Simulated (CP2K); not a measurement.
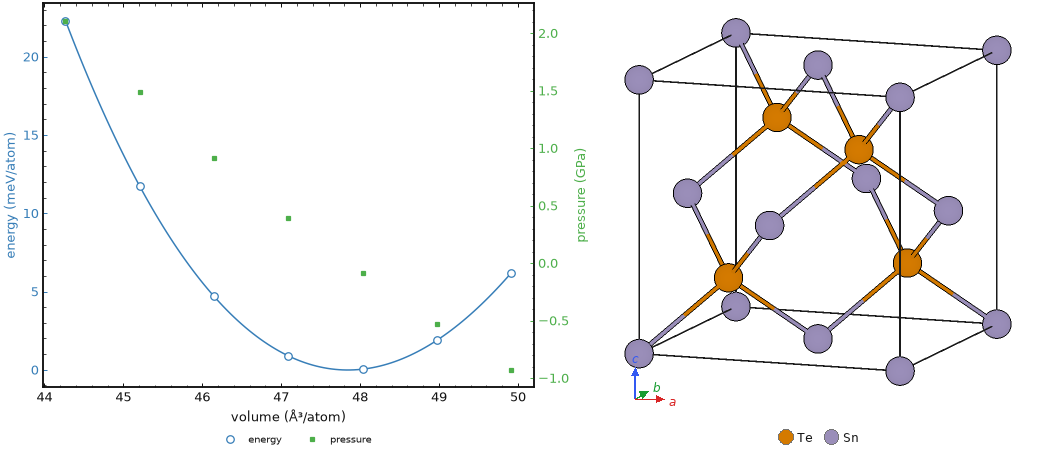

Figure. Energy and pressure against volume for SnTe, space group F-43m (No. 216). The conventional cell is drawn beside the plot.

A third-order Birch–Murnaghan fit gives V0 = 47.84 Å³/atom, B0 = 23.7 GPa and B′ = 3.6. The energy is 22.28 meV/atom at volume 44.27 Å³/atom and 6.20 meV/atom at 49.92 Å³/atom; the lowest computed point is at volume 48.03 Å³/atom (0.05 meV/atom). The pressure falls from 2.11 GPa at volume 44.27 Å³/atom to −0.93 GPa at 49.92 Å³/atom, and changes sign near 47.86 Å³/atom.

Method: DFT in Gaussian orbitals with a plane-wave density, no spin polarisation; energies at scaled volumes of the given cell, shape and fractions fixed, counted from the fit's minimum, third-order Birch-Murnaghan fit (CP2K 2026.2). Level: PBE.

```tsv
setting	value
k mesh	7×7×7
occupations	Fermi–Dirac
smearing width	0.05 eV
potentials	GTH PBE with UZH TZVP basis
density cutoff	6123 eV
program settings	ngrids 4, basis sets Te TZVP-MOLOPT-PBE-GTH-q6, basis sets Sn TZVP-MOLOPT-PBE-GTH-q4, cutoff ry 450 Ry, rel cutoff ry 60 Ry
```

Starting cell:
```cif
data_structure
_symmetry_space_group_name_H-M 'P 1'
_symmetry_Int_Tables_number 1
_cell_length_a 5.1069
_cell_length_b 5.1069
_cell_length_c 5.1069
_cell_angle_alpha 60.000
_cell_angle_beta 60.000
_cell_angle_gamma 60.000
_cell_volume 94.18
loop_
_atom_site_label
_atom_site_type_symbol
_atom_site_fract_x
_atom_site_fract_y
_atom_site_fract_z
_atom_site_occupancy
Te1 Te 0.25000 0.25000 0.25000 1
Sn1 Sn 0.00000 0.00000 0.00000 1
```

Run time: the PBE equation of state behind this (2 atoms in its input) took 2.8 min of wall time on one thread of AMD EPYC 7R43 (Zen 3). The host was shared with other jobs, which can slow a run.
